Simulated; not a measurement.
Input of the run:

```
crystal:
  lattice:
    - [3.7476610985, 0.0, 0.0]
    - [-1.8738305493, 3.2455697161, 0.0]
    - [0.0, 0.0, 29.90073856]
  atoms:
    - { symbol: Cr, position: [0.0, 0.0, 0.2972171046], spin: 3.85 }
    - { symbol: Br, position: [0.3333333333, 0.6666666667, 0.3485228617] }
    - { symbol: Cl, position: [0.6666666667, 0.3333333333, 0.2536358116] }
  periodic: [true, true, false]
basis:
  ecutwfc: 420
kpoints:
  mp_grid: { grid: [12, 12, 1] }
  band_path:
    path:
      - [0.0, 0.0, 0.0]
      - [0.5, 0.0, 0.0]
      - [0.33333333, 0.33333333, 0.0]
      - [0.0, 0.0, 0.0]
    npoints: 14
hamiltonian:
  xc: pbe
scf:
  occupations: { method: gaussian, width: 0.1 }
  n_extra_bands: 7
output:
  forces: true
  stress: true
  eigenvalues: true
  populations: true
  dos: { projected: true, de: 0.02, nscf_kmesh: { grid: [15, 15, 1] } }
  bader: true
  write_density: true
  write_potential: true
  elf: true
  volumetric_format: npy
magnetization:
  spin_polarized: true
checkpoint:
  read: start.run
  write: ck
  compress: false
  write_wavefunctions: false
  write_every: 100000
```

Run as:
```bash
dft run input.yaml --threads 1 --pin off --max-ram 2560MiB --backend cpu --events-out ev --progress --plain --runs-dir out
```

What will the band structure and density of states look like? The path is Γ–M–K–Γ.

A half-metal: spin-up bands cross the Fermi level, while the spin-down bands leave a gap of 3.98 eV along the path around it. The cell's moment is 4.0 μB, a whole number as a half-metal requires. Bands cross the Fermi level on every line of the path. At Γ the nearest levels lie 1.45 eV below and 0.17 eV above the Fermi level. The density of states at the Fermi level isn't well fixed here: it changes fast, and within 0.3 eV it runs from 0 to 8 per eV and cell.

The structure is an invented one, so it need not be a known or stable phase.

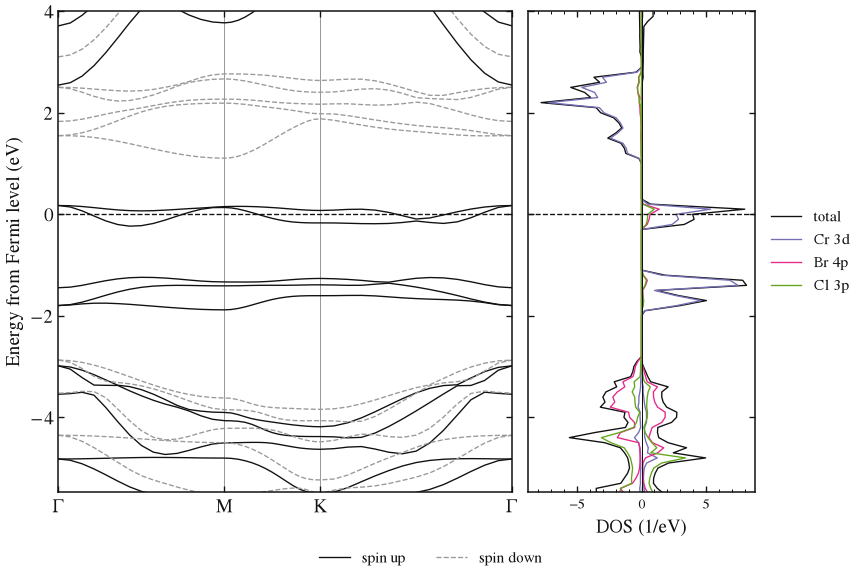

Band structure and density of states. Energies are counted from the Fermi level. The partial curves are projected on Löwdin-orthogonalised atomic shells. Spin-down states are drawn negative.

The calculation behind this (3 atoms in its input, 3 SCF iterations) took 1.9 min of wall time on one thread of Arm Neoverse V2, with a peak memory of 0.7 GiB. The host was shared, so the time is rough. The program was a development build.
